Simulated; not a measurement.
**CHFInNO: single-point calculation**

The run: single-point calculation of CHFInNO, SMILES N#C[O][InH][F]. Method and program: RKS PBE0-D4/def2-QZVPP.

The geometry comes from this level: PBE0-D4/def2-TZVP.

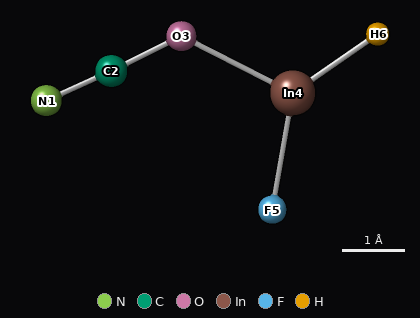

Figure 1. The structure as given in the input (ball-and-stick view, seen at a tilt; atoms are numbered from 1 in the order of the input). Sticks mark near contacts.

## Key numbers

- outcome: converged
- total energy: −12476.9265 eV
- mean-field energy: −12476.8268 eV
- dispersion energy: −0.0997 eV
- SCF solution under orbital rotations: stable
- HOMO: −8.08 eV
- LUMO: −2.61 eV
- hardware: 2 threads of Arm Neoverse V1, 23 GiB of memory available, shared host
- wall time: 8 s (CPU time 15 s)
- peak memory: 0.86 GiB

## The input
```yaml
crystal:
  periodic: [false, false, false]
  atoms:
    - {symbol: N, position_ang: [0.862796, -2.346569, -1.070251]}
    - {symbol: C, position_ang: [0.415743, -1.611440, -0.294893]}
    - {symbol: O, position_ang: [-0.079410, -0.840645, 0.583696]}
    - {symbol: In, position_ang: [-0.378491, 1.156073, 0.411061]}
    - {symbol: F, position_ang: [0.230600, 1.665632, -1.335710]}
    - {symbol: H, position_ang: [-1.051229, 1.976939, 1.706096]}
basis:
  gaussian: {orbitals: "def2-QZVPP.json"}
hamiltonian: {xc: pbe0, dispersion: d4}
output: {orbitals: {seedname: orbitals}}
```

Run as:
```bash
dft run in.yaml --threads 2 --pin off --events-out ev --progress --plain --max-ram 4352MiB
```

## Log
```
Functional definition: PBE0
  name "PBE0"
  cite "Adamo & Barone, J. Chem. Phys. 110, 6158 (1999) doi:10.1063/1.478522"
  cite "Perdew, Burke & Ernzerhof, Phys. Rev. Lett. 77, 3865 (1996) doi:10.1103/PhysRevLett.77.3865"
  parent pbe
  parameter a = 0.25
  parameter kappa = 0.804
  parameter beta = 0.06672455060314922
  exchange = (1 - a)*pbe_x(kappa = kappa, mu = beta*pi^2/3) + a*exact_x
  correlation = pbe_c(beta = beta)
1261 factors; their error is unknown
mean field evaluation 1: about -12467.6989 eV, gradient 7.2e1 eV
mean field evaluation 2: about -12430.9767 eV, gradient 1.4e2 eV
mean field evaluation 4: about -12476.2451 eV, gradient 1.8e1 eV
mean field evaluation 8: about -12476.7739 eV, gradient 1.2e-1 eV
mean field evaluation 16: about -12476.8268 eV, gradient 1.6e-4 eV
mean field -12476.82676505 eV, -458.5149265186 hartree, gradient 7.4e-5 eV, S^2 0.000000; 0 other end points of the search recorded, 0 dependent functions left out
reference -12476.82680127 eV, -458.5149278497 hartree; 26, 26 occupied and 314, 314 virtual orbitals, 1261 factors
Total energy: -12476.92654643 eV, -458.5185934166 hartree
```

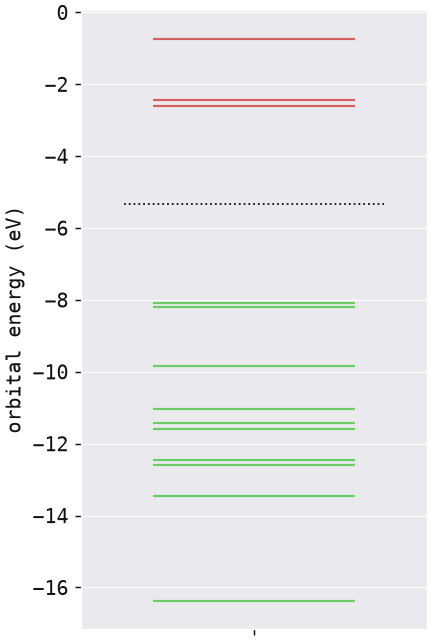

Figure 2. Orbital energies near the frontier; the dotted line parts filled from empty levels, and levels within 0.02 eV of each other stand side by side. Highest filled −8.08 eV, lowest empty −2.61 eV, 5.47 eV apart.
